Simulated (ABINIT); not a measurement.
## TlBr (Pm-3m): G0W0 with ABINIT, start to end

How does a plane-wave GW calculation on TlBr (Pm-3m) run from the first input to the gap?

Main program and level: ABINIT 10.8.3; PBE and many-body steps on it, plane waves.

## Step 1: The structure

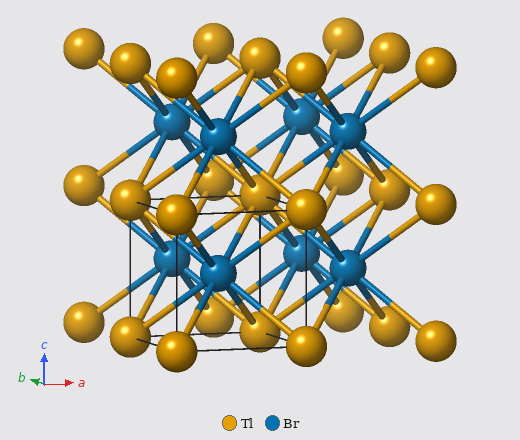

The cell as given, slightly off an axis (thallium orange, bromine blue). 2×2×2 cells are drawn. Some periodic images of atoms are drawn too.

The cell and positions come from the Crystallography Open Database and are kept as given unless a step says otherwise. Spin-orbit coupling is left out unless a step names it.

## Step 2: Ground state

This step: ABINIT 10.8.3; DFT, PBE, plane waves, norm-conserving pseudopotentials.

The ground-state density comes first.

run.abi

```
acell 3*1.0 Angstrom
rprim 
  3.980000000000 0.000000000000 0.000000000000
  0.000000000000 3.980000000000 0.000000000000
  0.000000000000 0.000000000000 3.980000000000
ntypat 2
znucl 81 35
natom 2
typat 1 2
xred 
  0.000000000000 0.000000000000 0.000000000000
  0.500000000000 0.500000000000 0.500000000000
pp_dirpath "pseudos"
pseudos "Tl.upf, Br.upf"
ecut 34
ngkpt 6 6 6
nshiftk 1
shiftk 0 0 0
kptopt 1
chksymbreak 0
nband 24
occopt 1
tolvrs 1e-10
nstep 60
prtwf 0
optforces 0
optstress 0
indata_prefix "in"
outdata_prefix "out"
tmpdata_prefix "tmp"
```

The run is started by

```bash
OMP_NUM_THREADS=1 mpirun -n 4 abinit run.abi > log
```

Numbers of over 12 decimals in the logs are rounded to 6 here.

Log:

```text
.Version 10.8.3 of ABINIT. v10.8.2 released Aug 2026.

 Symmetries : space group Pm -3 m (#221); Bravais cP (primitive cubic)
================================================================================
 Values of the parameters that define the memory need of the present run
     intxc =       0    ionmov =       0      iscf =       7    lmnmax =       7
     lnmax =       7     mgfft =      40  mpssoang =       4    mqgrid =    3001
     natom =       2  nloc_mem =       1    nspden =       1   nspinor =       1
    nsppol =       1      nsym =      48    n1xccc =    2501    ntypat =       2
    occopt =       1   xclevel =       2
-    mband =          24        mffmem =           1         mkmem =           5
       mpw =        4052          nfft =       64000          nkpt =          20
================================================================================
  Rough estimation (10% accuracy) of disk space for files :
================================================================================

--------------------------------------------------------------------------------
------------- Echo of variables that govern the present computation ------------
--------------------------------------------------------------------------------
 -outvars: echo values of preprocessed input variables --------
            acell      1.8897261259E+00  1.8897261259E+00  1.8897261259E+00 Bohr

      chksymbreak           0
             ecut      3.40000000E+01 Hartree
-          fftalg         312

              ixc     -101130
              kpt      0.00000000E+00  0.00000000E+00  0.00000000E+00
                       1.66666667E-01  0.00000000E+00  0.00000000E+00
                       3.33333333E-01  0.00000000E+00  0.00000000E+00
                       5.00000000E-01  0.00000000E+00  0.00000000E+00
                       1.66666667E-01  1.66666667E-01  0.00000000E+00
                       3.33333333E-01  1.66666667E-01  0.00000000E+00
                       5.00000000E-01  1.66666667E-01  0.00000000E+00
                       3.33333333E-01  3.33333333E-01  0.00000000E+00
                       5.00000000E-01  3.33333333E-01  0.00000000E+00
   [... 9 further rows ...]
                       5.00000000E-01  5.00000000E-01  3.33333333E-01
                       5.00000000E-01  5.00000000E-01  5.00000000E-01
         kptrlatt        6    0    0      0    6    0      0    0    6
          kptrlen      4.51266599E+01
P           mkmem           5
            natom           2
            nband          24
            ngfft          40      40      40
             nkpt          20
            nstep          60
             nsym          48
           ntypat           2
              occ      2.000000  2.000000  2.000000  2.000000  2.000000  2.000000
                       2.000000  2.000000  2.000000  2.000000  2.000000  2.000000
                       2.000000  2.000000  2.000000  2.000000  2.000000  2.000000
                       2.000000  0.000000  0.000000  0.000000  0.000000  0.000000
        optforces           0
        optstress           0
            prtwf           0
            rprim      3.9800000000E+00  0.0000000000E+00  0.0000000000E+00
[...]
spgroup         221

           tolvrs      1.00000000E-10

             xred      0.0000000000E+00  0.0000000000E+00  0.0000000000E+00
[...]
znucl       81.00000   35.00000

================================================================================

 chkinp: Checking input parameters for consistency.

================================================================================
== DATASET  1 ==================================================================
-   mpi_nproc: 4, omp_nthreads: 1 (-1 if OMP is not activated)

--- !DatasetInfo
iteration_state: {dtset: 1, }
dimensions: {natom: 2, nkpt: 20, mband: 24, nsppol: 1, nspinor: 1, nspden: 1, mpw: 4052, }
cutoff_energies: {ecut:  34.0, pawecutdg:  -1.0, }
electrons: {nelect:   3.80000000E+01, charge:   0.00000000E+00, occopt:   1.00000000E+00, tsmear:   1.00000000E-02, }

 Real(R)+Recip(G) space primitive vectors, cartesian coordinates (Bohr,Bohr^-1):
 R(1)=  7.5211100  0.0000000  0.0000000  G(1)=  0.1329591  0.0000000  0.0000000
 R(2)=  0.0000000  7.5211100  0.0000000  G(2)=  0.0000000  0.1329591  0.0000000
 R(3)=  0.0000000  0.0000000  7.5211100  G(3)=  0.0000000  0.0000000  0.1329591
 Unit cell volume ucvol=  4.2544735E+02 bohr^3
 Angles (23,13,12)=  9.00000000E+01  9.00000000E+01  9.00000000E+01 degrees

 getcut: wavevector=  0.0000  0.0000  0.0000  ngfft=  40  40  40
         ecut(hartree)=     34.000   => boxcut(ratio)=   2.02616

--- Pseudopotential description ------------------------------------------------
- Tl Generated using ONCVPSP code by D. R. Hamann
- 81.00000  21.00000  220201                  znucl, zion, pspdat
12 -101130 3 -1 2026                          pspcod,pspxc,lmax,lloc,mmax
     nproj     2     2     2     1
  pspatm : epsatm=   25.91746799
         --- l  ekb(1:nproj) -->
[...]
3    7.670230
 pspatm: atomic psp has been read  and splines computed

- Br Generated using ONCVPSP code by D. R. Hamann
- 35.00000  17.00000  171031                  znucl, zion, pspdat
12 -101130 2 -1 1098                          pspcod,pspxc,lmax,lloc,mmax
     nproj     2     2     2     0
  pspatm : epsatm=   32.00824270
         --- l  ekb(1:nproj) -->
[...]
2   -9.090900   -4.055053
 pspatm: atomic psp has been read  and splines computed

   2.20117701E+03                                ecore*ucvol(ha*bohr**3)
--------------------------------------------------------------------------------

_setup2: Arith. and geom. avg. npw (full set) are    4029.292    4029.272

================================================================================

--- !BeginCycle
iteration_state: {dtset: 1, }
solver: {iscf: 7, nstep: 60, nline: 4, wfoptalg: 0, }
tolerances: {tolvrs: 1.00E-10, }

     iter   Etot(hartree)      deltaE(h)  residm     vres2
 ETOT  1  -326.29565021150    -3.263E+02 2.630E-01 9.633E+01
 ETOT  2  -326.49110814108    -1.955E-01 1.140E-02 8.344E+00
 ETOT  3  -326.49341046283    -2.302E-03 1.004E-03 2.155E-01
 ETOT  4  -326.49345603919    -4.558E-05 1.602E-03 8.047E-02
 ETOT  5  -326.49346659537    -1.056E-05 3.218E-04 1.979E-03
 ETOT  6  -326.49346737206    -7.767E-07 5.520E-04 8.226E-05
 ETOT  7  -326.49346738454    -1.248E-08 1.319E-04 8.915E-07
 ETOT  8  -326.49346738471    -1.662E-10 4.111E-04 1.951E-08
 ETOT  9  -326.49346738471    -1.535E-12 1.088E-04 9.113E-10
 ETOT 10  -326.49346738471     2.672E-12 2.340E-04 1.681E-11

 At SCF step   10       vres2   =  1.68E-11 < tolvrs=  1.00E-10 =>converged.

--- !ResultsGS
iteration_state: {dtset: 1, }
comment   : Summary of ground state results
lattice_vectors:
- [  7.5211100,   0.0000000,   0.0000000, ]
- [  0.0000000,   7.5211100,   0.0000000, ]
- [  0.0000000,   0.0000000,   7.5211100, ]
lattice_lengths: [   7.52111,    7.52111,    7.52111, ]
lattice_angles: [ 90.000,  90.000,  90.000, ] # degrees, (23, 13, 12)
lattice_volume:   4.2544735E+02
convergence: {deltae:  2.672E-12, res2:  1.681E-11, residm:  2.340E-04, diffor:  0.000E+00, }
etotal    :  -3.26493467E+02
entropy   :   0.00000000E+00
fermie    :   1.40602578E-01
cartesian_stress_tensor: null
pressure_GPa: null
xred      :
- [  0.0000E+00,   0.0000E+00,   0.0000E+00, Tl]
- [  5.0000E-01,   5.0000E-01,   5.0000E-01, Br]
cartesian_forces: null
force_length_stats: {min: null, max: null, mean: null, }

 Integrated electronic density in atomic spheres:
 ------------------------------------------------
 Atom  Sphere_radius  Integrated_density
    1        2.00000         17.33463539
    2        2.00000         14.19170026
================================================================================

 ----iterations are completed or convergence reached----

 Mean square residual over all n,k,spin=   87.046E-08; max=  23.395E-05
 reduced coordinates (array xred) for    2 atoms
       0.000000000000      0.000000000000      0.000000000000
       0.500000000000      0.500000000000      0.500000000000
 rms dE/dt=  0.0000E+00; max dE/dt=  0.0000E+00; dE/dt below (all hartree)
    1       0.000000000000      0.000000000000      0.000000000000
    2       0.000000000000      0.000000000000      0.000000000000

 cartesian coordinates (angstrom) at end:
    1      0.000000     0.000000     0.000000
    2      1.990000     1.990000     1.990000
 length scales=  1.889726125908  1.889726125908  1.889726125908 bohr
              =  1.000000000000  1.000000000000  1.000000000000 angstroms
 prteigrs : about to open file out_EIG
 Fermi (or HOMO) energy (hartree) =   0.14060   Average Vxc (hartree)=  -0.34822
 Eigenvalues (hartree) for nkpt=  20  k points:
 kpt#   1, nband= 24, wtk=  0.00463, kpt=  0.0000  0.0000  0.0000 (reduced coord)
  -4.46988   -2.45276   -2.45276   -2.45276   -2.04517   -2.04517   -2.04517   -2.04516
  -2.04516   -0.36422   -0.23094   -0.23094   -0.22448   -0.22448   -0.22448   -0.03016
   0.09279    0.09279    0.09279    0.39857    0.39857    0.40627    0.40627    0.40627
 prteigrs : prtvol=0 or 1, do not print more k-points.

--- !EnergyTerms
iteration_state     : {dtset: 1, }
comment             : Components of total free energy in Hartree
kinetic             :  1.32442376936394E+02
hartree             :  9.21343225457678E+01
xc                  : -5.66693693132430E+01
Ewald energy        : -1.75759259554774E+02
psp_core            :  5.17379419602164E+00
local_psp           : -2.81665086809098E+02
non_local_psp       : -4.21502453857752E+01
total_energy        : -3.26493467384706E+02
total_energy_eV     : -8.88433984779484E+03
band_energy         : -4.66096688406465E+01

== END DATASET(S) ==============================================================
================================================================================

 -outvars: echo values of variables after computation  --------
           etotal     -3.2649346738E+02
            nband          24
             nkpt          20
          spgroup         221
 [... the other variables as echoed above ...]

 Calculation completed.
```

Elapsed: 19 s, on 4 MPI ranks of Arm Neoverse V1, shared host; peak memory 0.31 GiB.

Numbers from this step:

* total energy: -8884.3398 eV
* gap: 1.863 eV
* k of the valence top: 0.5, 0, 0
* k of the conduction bottom: 0.5, 0, 0
* least direct gap: 1.863 eV

The gap is direct, at (0.500, 0.000, 0.000).

## Step 3: Bands along the symmetry lines

Levels along a band path, at the cheap level, show where the edges lie and whether the meshes to come will hold them.

run.abi

```
acell 3*1.0 Angstrom
rprim 
  3.980000000000 0.000000000000 0.000000000000
  0.000000000000 3.980000000000 0.000000000000
  0.000000000000 0.000000000000 3.980000000000
ntypat 2
znucl 81 35
natom 2
typat 1 2
xred 
  0.000000000000 0.000000000000 0.000000000000
  0.500000000000 0.500000000000 0.500000000000
pp_dirpath "pseudos"
pseudos "Tl.upf, Br.upf"
ecut 34
iscf -2
irdden 1
kptopt 0
nkpt 50
kpt 
  0.00000000 0.00000000 0.00000000
  0.00000000 0.06250000 0.00000000
  0.00000000 0.12500000 0.00000000
  0.00000000 0.18750000 0.00000000
  0.00000000 0.25000000 0.00000000
  0.00000000 0.31250000 0.00000000
  0.00000000 0.37500000 0.00000000
  0.00000000 0.43750000 0.00000000
  0.00000000 0.50000000 0.00000000
  0.06250000 0.50000000 0.00000000
  0.12500000 0.50000000 0.00000000
  0.18750000 0.50000000 0.00000000
  0.25000000 0.50000000 0.00000000
  0.31250000 0.50000000 0.00000000
  0.37500000 0.50000000 0.00000000
  0.43750000 0.50000000 0.00000000
  0.50000000 0.50000000 0.00000000
  0.43750000 0.43750000 0.00000000
  0.37500000 0.37500000 0.00000000
  0.31250000 0.31250000 0.00000000
  0.25000000 0.25000000 0.00000000
  0.18750000 0.18750000 0.00000000
  0.12500000 0.12500000 0.00000000
  0.06250000 0.06250000 0.00000000
  0.00000000 0.00000000 0.00000000
  0.06250000 0.06250000 0.06250000
  0.12500000 0.12500000 0.12500000
  0.18750000 0.18750000 0.18750000
  0.25000000 0.25000000 0.25000000
  0.31250000 0.31250000 0.31250000
  0.37500000 0.37500000 0.37500000
  0.43750000 0.43750000 0.43750000
  0.50000000 0.50000000 0.50000000
  0.43750000 0.50000000 0.43750000
  0.37500000 0.50000000 0.37500000
  0.31250000 0.50000000 0.31250000
  0.25000000 0.50000000 0.25000000
  0.18750000 0.50000000 0.18750000
  0.12500000 0.50000000 0.12500000
  0.06250000 0.50000000 0.06250000
  0.00000000 0.50000000 0.00000000
  0.50000000 0.50000000 0.50000000
  0.50000000 0.50000000 0.43750000
  0.50000000 0.50000000 0.37500000
  0.50000000 0.50000000 0.31250000
  0.50000000 0.50000000 0.25000000
  0.50000000 0.50000000 0.18750000
  0.50000000 0.50000000 0.12500000
  0.50000000 0.50000000 0.06250000
  0.50000000 0.50000000 0.00000000
istwfk *1
nband 26
nbdbuf 2
tolwfr 1e-08
nstep 40
prtwf 0
prtvol 0
indata_prefix "in"
outdata_prefix "out"
tmpdata_prefix "tmp"
```

Log:

```text
.Version 10.8.3 of ABINIT. v10.8.2 released Aug 2026.

 Symmetries : space group Pm -3 m (#221); Bravais cP (primitive cubic)
[... echo of the input left out ...]
== DATASET  1 ==================================================================
-   mpi_nproc: 4, omp_nthreads: 1 (-1 if OMP is not activated)

--- !DatasetInfo
iteration_state: {dtset: 1, }
dimensions: {natom: 2, nkpt: 50, mband: 26, nsppol: 1, nspinor: 1, nspden: 1, mpw: 4068, }
cutoff_energies: {ecut:  34.0, pawecutdg:  -1.0, }
electrons: {nelect:   3.80000000E+01, charge:   0.00000000E+00, occopt:   1.00000000E+00, tsmear:   1.00000000E-02, }

 Real(R)+Recip(G) space primitive vectors, cartesian coordinates (Bohr,Bohr^-1):
 R(1)=  7.5211100  0.0000000  0.0000000  G(1)=  0.1329591  0.0000000  0.0000000
 R(2)=  0.0000000  7.5211100  0.0000000  G(2)=  0.0000000  0.1329591  0.0000000
 R(3)=  0.0000000  0.0000000  7.5211100  G(3)=  0.0000000  0.0000000  0.1329591
 Unit cell volume ucvol=  4.2544735E+02 bohr^3
 Angles (23,13,12)=  9.00000000E+01  9.00000000E+01  9.00000000E+01 degrees

 getcut: wavevector=  0.0000  0.0000  0.0000  ngfft=  40  40  40
         ecut(hartree)=     34.000   => boxcut(ratio)=   2.02616

--- Pseudopotential description ------------------------------------------------
- Tl Generated using ONCVPSP code by D. R. Hamann
- 81.00000  21.00000  220201                  znucl, zion, pspdat
12 -101130 3 -1 2026                          pspcod,pspxc,lmax,lloc,mmax
     nproj     2     2     2     1
  pspatm : epsatm=   25.91746799
         --- l  ekb(1:nproj) -->
             0   15.652818    1.765788
             1    7.550351    1.235040
             2    3.870454    0.539641
             3    7.670230
 pspatm: atomic psp has been read  and splines computed

- Br Generated using ONCVPSP code by D. R. Hamann
- 35.00000  17.00000  171031                  znucl, zion, pspdat
12 -101130 2 -1 1098                          pspcod,pspxc,lmax,lloc,mmax
     nproj     2     2     2     0
  pspatm : epsatm=   32.00824270
         --- l  ekb(1:nproj) -->
[...]
pspatm: atomic psp has been read  and splines computed

--------------------------------------------------------------------------------

================================================================================
 prteigrs : about to open file out_EIG
 Non-SCF case, kpt    1 (  0.00000  0.00000  0.00000), residuals and eigenvalues=
  5.05E-09  2.85E-09  3.17E-09  7.59E-09  2.13E-09  4.49E-09  7.16E-09  1.18E-09
  4.45E-09  5.03E-09  1.44E-09  5.18E-09  4.48E-09  7.27E-09  4.97E-09  3.92E-09
  2.69E-09  4.78E-09  9.86E-09  4.32E-09  8.67E-09  3.03E-09  7.12E-09  6.64E-09
  1.83E-06  5.19E-07
 -4.4699E+00 -2.4528E+00 -2.4528E+00 -2.4528E+00 -2.0452E+00 -2.0452E+00
 -2.0452E+00 -2.0452E+00 -2.0452E+00 -3.6422E-01 -2.3094E-01 -2.3094E-01
 -2.2448E-01 -2.2448E-01 -2.2448E-01 -3.0160E-02  9.2786E-02  9.2786E-02
[...]
5.5074E-01  6.3585E-01
 Non-SCF case, kpt    2 (  0.00000  0.06250  0.00000), residuals and eigenvalues=
[...]
Non-SCF case, kpt    3 (  0.00000  0.12500  0.00000), residuals and eigenvalues=
[...]
Non-SCF case, kpt   49 (  0.50000  0.50000  0.06250), residuals and eigenvalues=
[...]
Non-SCF case, kpt   50 (  0.50000  0.50000  0.00000), residuals and eigenvalues=
[...]
-2.2607E-01 -2.2462E-01 -2.2258E-01  2.9607E-03  3.3068E-02  3.3068E-02
  1.1421E-01  3.1966E-01  3.1966E-01  4.1216E-01  4.2356E-01  5.2094E-01
[...]
--- !ResultsGS
iteration_state: {dtset: 1, }
comment   : Summary of ground state results
lattice_vectors:
- [  7.5211100,   0.0000000,   0.0000000, ]
- [  0.0000000,   7.5211100,   0.0000000, ]
- [  0.0000000,   0.0000000,   7.5211100, ]
lattice_lengths: [   7.52111,    7.52111,    7.52111, ]
lattice_angles: [ 90.000,  90.000,  90.000, ] # degrees, (23, 13, 12)
lattice_volume:   4.2544735E+02
convergence: {deltae:  0.000E+00, res2:  0.000E+00, residm:  9.991E-09, diffor:  0.000E+00, }
etotal    :  -3.26493467E+02
entropy   :   0.00000000E+00
fermie    :   1.40602578E-01
cartesian_stress_tensor: null
pressure_GPa: null
xred      :
- [  0.0000E+00,   0.0000E+00,   0.0000E+00, Tl]
- [  5.0000E-01,   5.0000E-01,   5.0000E-01, Br]
cartesian_forces: null
force_length_stats: {min: null, max: null, mean: null, }

 Integrated electronic density in atomic spheres:
 ------------------------------------------------
 Atom  Sphere_radius  Integrated_density
[...]
================================================================================

 ----iterations are completed or convergence reached----

 Mean square residual over all n,k,spin=   52.140E-10; max=  99.907E-10
 reduced coordinates (array xred) for    2 atoms
       0.000000000000      0.000000000000      0.000000000000
       0.500000000000      0.500000000000      0.500000000000

 cartesian coordinates (angstrom) at end:
    1      0.000000     0.000000     0.000000
    2      1.990000     1.990000     1.990000
 length scales=  1.889726125908  1.889726125908  1.889726125908 bohr
              =  1.000000000000  1.000000000000  1.000000000000 angstroms
 prteigrs : about to open file out_EIG
 Eigenvalues (hartree) for nkpt=  50  k points:
 kpt#   1, nband= 26, wtk=  1.00000, kpt=  0.0000  0.0000  0.0000 (reduced coord)
[...]
kpt#   2, nband= 26, wtk=  1.00000, kpt=  0.0000  0.0625  0.0000 (reduced coord)
[...]
kpt#   3, nband= 26, wtk=  1.00000, kpt=  0.0000  0.1250  0.0000 (reduced coord)
[...]
kpt#  49, nband= 26, wtk=  1.00000, kpt=  0.5000  0.5000  0.0625 (reduced coord)
[...]
0.53178    0.54035
 kpt#  50, nband= 26, wtk=  1.00000, kpt=  0.5000  0.5000  0.0000 (reduced coord)
[...]
-2.04516   -0.35139   -0.22828   -0.22607   -0.22607   -0.22462   -0.22258    0.00296
   0.03307    0.03307    0.11421    0.31966    0.31966    0.41216    0.42356    0.52094
   0.52729    0.52729

== END DATASET(S) ==============================================================
================================================================================

 -outvars: echo values of variables after computation  --------
            nband          26
             nkpt          50
          spgroup         221
 [... the other variables as echoed above ...]

 Calculation completed.
```

Run time: 23 s. Hardware: 4 MPI ranks; peak memory 0.32 GiB; 90 s of CPU time.

Numbers from this step:

| Item | Value |
| --- | --- |
| gap | 1.863 eV |
| k of the valence top | 0, 0.5, 0 |
| k of the conduction bottom | 0, 0.5, 0 |
| least direct gap | 1.863 eV |

The gap is 1.863 eV, as in the run before at this level.

The electronic bands at the labelled points (eV, zero at the top of the highest filled band):

| point | band 16 | band 17 | band 18 | band 19 | band 20 | band 21 | band 22 | band 23 |
| --- | --- | --- | --- | --- | --- | --- | --- | --- |
| Γ | -4.65 | -1.30 | -1.30 | -1.30 | 7.02 | 7.02 | 7.23 | 7.23 |
| X | -5.53 | -0.80 | -0.80 | 0.00 | 1.86 | 5.77 | 5.77 | 8.02 |
| M | -3.75 | -2.93 | -2.93 | -0.72 | 4.87 | 4.87 | 7.39 | 7.70 |
| Γ | -4.65 | -1.30 | -1.30 | -1.30 | 7.02 | 7.02 | 7.23 | 7.23 |
| R | -2.75 | -1.92 | -1.92 | -1.92 | 2.15 | 2.15 | 2.15 | 12.81 |
| X | -5.53 | -0.80 | -0.80 | 0.00 | 1.86 | 5.77 | 5.77 | 8.02 |
| jump to R | -2.75 | -1.92 | -1.92 | -1.92 | 2.15 | 2.15 | 2.15 | 12.81 |
| M | -3.75 | -2.93 | -2.93 | -0.72 | 4.87 | 4.87 | 7.39 | 7.70 |

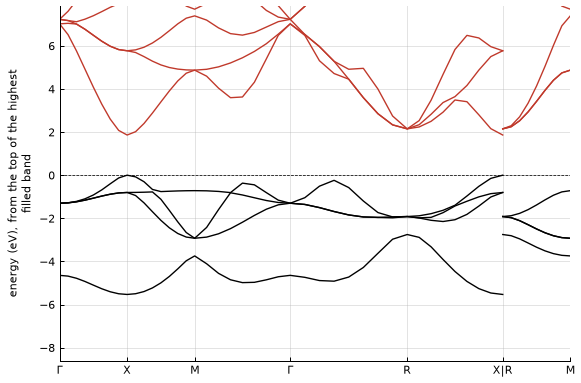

Electronic bands along the path; lines of filled and empty bands in two colours.

(Continued in part 2 of 2.)

[Paths, hosts, dates, memory and timing lines, banners, echoed tables and standing remarks are left out of the program output.]

[Logs are printed without paths, hosts, clocks, repeated set-up lines and the standing remarks that a program may print on its own settings, such as how far it seeks lower states.]

[Runs of the session that timed out or met a known fault of the program may be left out.]

[Hosts, paths, dates, database ids (printed as entryN), source tags and the programs' standing remarks are cut or masked in the printed files.]

[G0W0 gaps are taken among the corrected bands and points alone; a level outside them can change the order at an edge.]

[Where the unnamed code stands beside ABINIT at settings called matched, ABINIT's density can come from a denser mesh and the files from another edition; pairs whose starting gaps differed by over 0.03 eV were left out, so agreement reads better than it is.]
